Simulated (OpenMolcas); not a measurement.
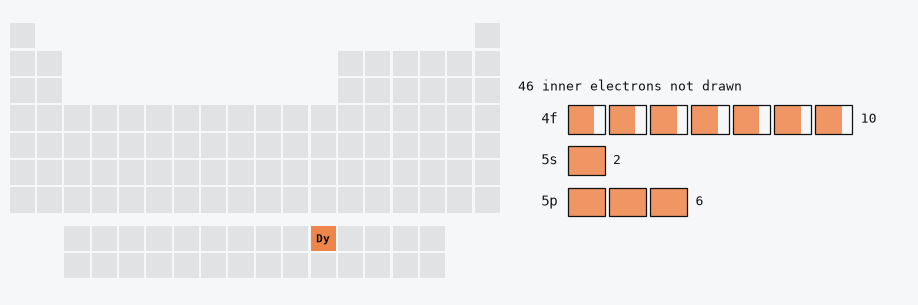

Left, the place of dysprosium in the periodic table; right, the outer shells of the leading configuration of the lowest level: a box for each of the 2l + 1 orbitals, shaded by the share of the shell that is filled, with the electron count at the right.

**Multiconfigurational calculation: Dy²⁺ (part 1 of 2)**

System: Dy²⁺, among 6 point charges of −0.5 e at 2.32 Å, tetragonal octahedron (D4h), axial distortion 1.16, whose field is part of the energies.
Method: state-averaged CASSCF, active space 10 electrons in the shell 4f, basis ANO-RCC-VDZP, DKH2 scalar Hamiltonian, spin-orbit coupling by RASSI with atomic mean-field integrals (OpenMolcas).

**Input**
```
&GATEWAY
Coord
1

Dy 0.0 0.0 0.0
Basis=ANO-RCC-VDZP
Group=XYZ
NoMove
AngMom=0.0 0.0 0.0
AMFI
XField
3 Angstrom 0
2.320000 0.000000 0.000000 -0.500000
0.000000 2.320000 0.000000 -0.500000
0.000000 0.000000 2.691200 -0.500000
&SEWARD
&RASSCF
FileOrb=start.orb
Symmetry=1
Spin=5
nActEl=10 0 0
Inactive=15 12
Ras2=0 7
CIRoot=35 35 1
SDav=35
CIMx=300
Iter=120 100
PrWF=0.3
OrbListing=Nothing
MaxOrb=0
>>> COPY $Project.JobIph JOB001
&RASSCF
FileOrb=start.orb
Symmetry=1
Spin=3
nActEl=10 0 0
Inactive=15 12
Ras2=0 7
CIRoot=162 162 1
SDav=210
CIMx=300
Iter=120 100
PrWF=0.3
OrbListing=Nothing
MaxOrb=0
CIOnly
>>> COPY $Project.JobIph JOB002
&RASSCF
FileOrb=start.orb
Symmetry=1
Spin=1
nActEl=10 0 0
Inactive=15 12
Ras2=0 7
CIRoot=162 162 1
SDav=196
CIMx=300
Iter=120 100
PrWF=0.3
OrbListing=Nothing
MaxOrb=0
CIOnly
>>> COPY $Project.JobIph JOB003
&RASSI
NrOfJobIphs=3 33 106 31
1 2 3 4 5 6 7 8 9 10 11 12 13 14 15 16 17 18 19 20 21 22 23 24 25 26 27
28 29 30 31 32 33
1 2 3 4 5 6 7 8 9 10 11 12 13 14 15 16 17 18 19 20 21 22 23 24 25 26 27
28 29 30 31 32 33 34 35 36 37 38 39 40 41 42 43 44 45 46 47 48 49 50 51
52 53 54 55 56 57 58 59 60 61 62 63 64 65 66 67 68 69 70 71 72 73 74 75
76 77 78 79 80 81 82 83 84 85 86 87 88 89 90 91 92 93 94 95 96 97 98 99
100 101 102 103 104 105 106
1 2 3 4 5 6 7 8 9 10 11 12 13 14 15 16 17 18 19 20 21 22 23 24 25 26 27
28 29 30 31
IphNames
JOB001
JOB002
JOB003
EJob
SpinOrbit
DIPRint=1.0
SOCoupling=1000.0
Subsets=2
Property=9
'ANGMOM' 1 'ANGMOM' 2 'ANGMOM' 3 'MLTPL  1' 1 'MLTPL  1' 2 'MLTPL  1' 3
'AMFI' 1 'AMFI' 2 'AMFI' 3
SOProperty=3
'ANGMOM' 1 'ANGMOM' 2 'ANGMOM' 3
```

The file start.orb holds starting orbitals from an earlier step. A driver script formed the levels outside the program, from RASSI's spin-orbit matrix and the active-space energies, averaged over the components of each term or state.

Hardware: 1 CPU thread, shared host.

Command:
```bash
OMP_NUM_THREADS=1 MOLCAS_MEM=2252 MOLCAS_PROJECT=a pymolcas a.inp > a.log  # once for each step of the input, in one work folder
```

**The program's output (extracts)**
```
--- SEWARD ---
Basis set label: DY.ANO-RCC...7S6P4D2F1G.

      Electronic valence basis set:
      ------------------
      Associated Effective Charge  66.000000 au
      Associated Actual Charge     66.000000 au
      Nuclear Model: Point charge

      Shell  nPrim  nBasis  Cartesian Spherical Contaminant
         s      25       7        X
         p      22       6        X
         d      15       4                 X
         f      11       2                 X
         g       4       1                 X
                  Relativistic Douglas-Kroll-Hess integrals:
                    - DKH order of Hamiltonian: 2
                    - DKH order of Properties : 0
                  Atomic mean-field integrals
--- RASSCF ---
Wave function specifications:
      -----------------------------

      Number of closed shell electrons          54
      Number of electrons in active shells      10
      Max number of holes in RAS1 space          0
      Max nr of electrons in RAS3 space          0
      Number of inactive orbitals               27
      Number of active orbitals                  7
      Number of secondary orbitals              34
      Spin quantum number                      2.0
      State symmetry                             1
Orbital specifications:
      -----------------------

      Symmetry species                           1   2
                                                ag  au
      Frozen orbitals                            0   0
      Inactive orbitals                         15  12
      Active orbitals                            0   7
      RAS1 orbitals                              0   0
      RAS2 orbitals                              0   7
      RAS3 orbitals                              0   0
      Secondary orbitals                        21  13
      Deleted orbitals                           0   0
      Number of basis functions                 36  32
      Number of CSFs                            35
      Number of root(s) required                35
      Iter CI   SX   CI       RASSCF       Energy    max ROT     max BLB   max BLB  Level Ln srch  Step   QN
          iter iter root      energy       change     param      element    value   shift minimum  type update
 Nr of preliminary CI iterations:   1
      Total energies have been shifted. Add               -12000.00 au
        1   1   11    0  -146.98809012    0.00E+00   3.06E-02   14  27 2 -1.12E-01*  0.02   0.00    SX    NO
        2   1    9    0  -146.98334794    4.74E-03* -3.56E-02   13  26 2  1.36E-01*  0.00   0.00    SX    NO
        3   1   10    0  -146.97213593    1.12E-02* -4.44E-02   14  27 2 -1.67E-01*  0.08   0.00    SX    NO
        4   1    8    0  -146.95582477    1.63E-02*  5.36E-02   14  27 2  2.10E-01*  0.00   0.00    SX    NO
        5   1   10    0  -146.93566502    2.02E-02* -3.49E-02   14  27 2 -2.42E-01*  0.14   0.45    SX   YES
        6   1    9    0  -147.00120134   -6.55E-02*  6.20E-03   16  29 2  4.85E-02*  0.00   0.84    QN   YES
        7   1    8    0  -147.00380126   -2.60E-03*  5.36E-04   14  27 2 -3.77E-03*  0.00   0.93    QN   YES
        8   1    7    0  -147.00381977   -1.85E-05*  4.12E-05   10  18 1  1.24E-04*  0.00   1.00    QN   YES
        9   1    6    0  -147.00381980   -2.86E-08* -8.69E-06   12  22 2 -1.18E-05   0.00   1.04    QN   YES
       10   1    4    0  -147.00381980   -4.75E-10  -1.28E-06   14  27 1  2.59E-06   0.00   0.90    QN   YES
      Convergence after 10 iterations
       11   1    4    0  -147.00381980   -2.55E-11  -1.28E-06   14  22 1 -2.23E-07   0.00   0.90    QN   YES
      Natural orbitals and occupation numbers for root  1
      sym 2:   1.571838   1.723846   1.176637   1.768952   1.176637   1.291045   1.291045
      Natural orbitals and occupation numbers for root  2
      sym 2:   1.109530   1.251975   1.744853   1.329783   1.717320   1.563928   1.282613
      Natural orbitals and occupation numbers for root  3
      sym 2:   1.109530   1.717320   1.251975   1.744853   1.282613   1.563928   1.329783
::    RASSCF root number  1 Total energy: -12147.07904767
::    RASSCF root number  2 Total energy: -12147.07902649
::    RASSCF root number  3 Total energy: -12147.07902649
::    RASSCF root number  4 Total energy: -12147.07900216
::    RASSCF root number  5 Total energy: -12147.07858042
::    RASSCF root number  6 Total energy: -12147.07850564
::    RASSCF root number  7 Total energy: -12147.07850564
::    RASSCF root number  8 Total energy: -12147.07839473
::    RASSCF root number  9 Total energy: -12147.07835964
::    RASSCF root number 10 Total energy: -12147.07830443
::    RASSCF root number 11 Total energy: -12147.07830264
::    RASSCF root number 12 Total energy: -12147.07829678
::    RASSCF root number 13 Total energy: -12147.07829678
::    RASSCF root number 14 Total energy: -12147.00452312
::    RASSCF root number 15 Total energy: -12147.00452312
::    RASSCF root number 16 Total energy: -12147.00383653
::    RASSCF root number 17 Total energy: -12147.00382490
::    RASSCF root number 18 Total energy: -12147.00354493
::    RASSCF root number 19 Total energy: -12147.00348921
::    RASSCF root number 20 Total energy: -12147.00348921
::    RASSCF root number 21 Total energy: -12147.00347097
::    RASSCF root number 22 Total energy: -12146.96157466
::    RASSCF root number 23 Total energy: -12146.96157466
::    RASSCF root number 24 Total energy: -12146.96151150
::    RASSCF root number 25 Total energy: -12146.96120076
::    RASSCF root number 26 Total energy: -12146.96092954
::    RASSCF root number 27 Total energy: -12146.96092363
::    RASSCF root number 28 Total energy: -12146.96077716
::    RASSCF root number 29 Total energy: -12146.96077716
::    RASSCF root number 30 Total energy: -12146.96049191
--- RASSCF ---
Wave function specifications:
      -----------------------------

      Number of closed shell electrons          54
      Number of electrons in active shells      10
      Max number of holes in RAS1 space          0
      Max nr of electrons in RAS3 space          0
      Number of inactive orbitals               27
      Number of active orbitals                  7
      Number of secondary orbitals              34
      Spin quantum number                      1.0
      State symmetry                             1
Orbital specifications:
      -----------------------

      Symmetry species                           1   2
                                                ag  au
      Frozen orbitals                            0   0
      Inactive orbitals                         15  12
      Active orbitals                            0   7
      RAS1 orbitals                              0   0
      RAS2 orbitals                              0   7
      RAS3 orbitals                              0   0
      Secondary orbitals                        21  13
      Deleted orbitals                           0   0
      Number of basis functions                 36  32
      Number of CSFs                           210
      Number of root(s) required               162
      Iter CI   SX   CI       RASSCF       Energy    max ROT     max BLB   max BLB  Level Ln srch  Step   QN
          iter iter root      energy       change     param      element    value   shift minimum  type update
 Nr of preliminary CI iterations:   1
        1   1    0    0-12146.90263201    0.00E+00   0.00E+00   17  30 2 -8.91E-03*  0.00   0.00    SX    NO
      Natural orbitals and occupation numbers for root  1
      sym 2:   1.395994   1.423677   1.467596   1.419839   1.467612   1.429255   1.396027
      Natural orbitals and occupation numbers for root  2
      sym 2:   1.396027   1.423677   1.467612   1.419839   1.467596   1.429255   1.395994
      Natural orbitals and occupation numbers for root  3
      sym 2:   1.412308   1.457821   1.400666   1.482653   1.400666   1.433576   1.412308
::    RASSCF root number  1 Total energy: -12146.99002560
::    RASSCF root number  2 Total energy: -12146.99002560
::    RASSCF root number  3 Total energy: -12146.98994608
::    RASSCF root number  4 Total energy: -12146.98994432
::    RASSCF root number  5 Total energy: -12146.98993012
::    RASSCF root number  6 Total energy: -12146.98993012
::    RASSCF root number  7 Total energy: -12146.98993009
::    RASSCF root number  8 Total energy: -12146.98992446
::    RASSCF root number  9 Total energy: -12146.98989530
::    RASSCF root number 10 Total energy: -12146.98989530
::    RASSCF root number 11 Total energy: -12146.98987988
::    RASSCF root number 12 Total energy: -12146.98985363
::    RASSCF root number 13 Total energy: -12146.98985225
::    RASSCF root number 14 Total energy: -12146.98985225
::    RASSCF root number 15 Total energy: -12146.98985145
::    RASSCF root number 16 Total energy: -12146.96559729
::    RASSCF root number 17 Total energy: -12146.96555133
::    RASSCF root number 18 Total energy: -12146.96555133
::    RASSCF root number 19 Total energy: -12146.96547881
::    RASSCF root number 20 Total energy: -12146.96520592
::    RASSCF root number 21 Total energy: -12146.96505895
::    RASSCF root number 22 Total energy: -12146.96505895
::    RASSCF root number 23 Total energy: -12146.96487493
::    RASSCF root number 24 Total energy: -12146.96484362
::    RASSCF root number 25 Total energy: -12146.96481219
::    RASSCF root number 26 Total energy: -12146.96481219
::    RASSCF root number 27 Total energy: -12146.95586249
::    RASSCF root number 28 Total energy: -12146.95582423
::    RASSCF root number 29 Total energy: -12146.95582423
::    RASSCF root number 30 Total energy: -12146.95575014
--- RASSCF ---
Wave function specifications:
      -----------------------------

      Number of closed shell electrons          54
      Number of electrons in active shells      10
      Max number of holes in RAS1 space          0
      Max nr of electrons in RAS3 space          0
      Number of inactive orbitals               27
      Number of active orbitals                  7
      Number of secondary orbitals              34
      Spin quantum number                      0.0
      State symmetry                             1
Orbital specifications:
      -----------------------

      Symmetry species                           1   2
                                                ag  au
      Frozen orbitals                            0   0
      Inactive orbitals                         15  12
      Active orbitals                            0   7
      RAS1 orbitals                              0   0
      RAS2 orbitals                              0   7
      RAS3 orbitals                              0   0
      Secondary orbitals                        21  13
      Deleted orbitals                           0   0
      Number of basis functions                 36  32
      Number of CSFs                           196
      Number of root(s) required               162
      Iter CI   SX   CI       RASSCF       Energy    max ROT     max BLB   max BLB  Level Ln srch  Step   QN
          iter iter root      energy       change     param      element    value   shift minimum  type update
 Nr of preliminary CI iterations:   1
        1   1    0    0-12146.82750890    0.00E+00   0.00E+00   17  30 2 -1.52E-02*  0.00   0.00    SX    NO
      Natural orbitals and occupation numbers for root  1
      sym 2:   1.216551   1.476521   1.357148   1.862425   1.357148   1.513658   1.216551
      Natural orbitals and occupation numbers for root  2
      sym 2:   1.216595   1.476881   1.357101   1.862444   1.357101   1.513283   1.216595
      Natural orbitals and occupation numbers for root  3
      sym 2:   1.335206   1.291210   1.815283   1.107744   1.815093   1.317334   1.318129
::    RASSCF root number  1 Total energy: -12146.93624869
::    RASSCF root number  2 Total energy: -12146.93624866
::    RASSCF root number  3 Total energy: -12146.93605506
::    RASSCF root number  4 Total energy: -12146.93605506
::    RASSCF root number  5 Total energy: -12146.93588804
::    RASSCF root number  6 Total energy: -12146.93588800
::    RASSCF root number  7 Total energy: -12146.93572933
::    RASSCF root number  8 Total energy: -12146.93572933
::    RASSCF root number  9 Total energy: -12146.93559290
::    RASSCF root number 10 Total energy: -12146.93556993
::    RASSCF root number 11 Total energy: -12146.93546602
::    RASSCF root number 12 Total energy: -12146.93546602
::    RASSCF root number 13 Total energy: -12146.93541796
::    RASSCF root number 14 Total energy: -12146.93523277
::    RASSCF root number 15 Total energy: -12146.93522148
::    RASSCF root number 16 Total energy: -12146.93522148
::    RASSCF root number 17 Total energy: -12146.93521240
::    RASSCF root number 18 Total energy: -12146.91963300
::    RASSCF root number 19 Total energy: -12146.91963300
::    RASSCF root number 20 Total energy: -12146.91960898
::    RASSCF root number 21 Total energy: -12146.91928918
::    RASSCF root number 22 Total energy: -12146.91907317
::    RASSCF root number 23 Total energy: -12146.90774821
::    RASSCF root number 24 Total energy: -12146.90756687
::    RASSCF root number 25 Total energy: -12146.90756687
::    RASSCF root number 26 Total energy: -12146.90729362
::    RASSCF root number 27 Total energy: -12146.90674189
::    RASSCF root number 28 Total energy: -12146.90655297
::    RASSCF root number 29 Total energy: -12146.90648607
::    RASSCF root number 30 Total energy: -12146.90646597
```

(Continued in part 2.) Outcome of the run: converged.

Timing: the OpenMolcas run behind this took 48 s (wall time) on one thread (processor not recorded).
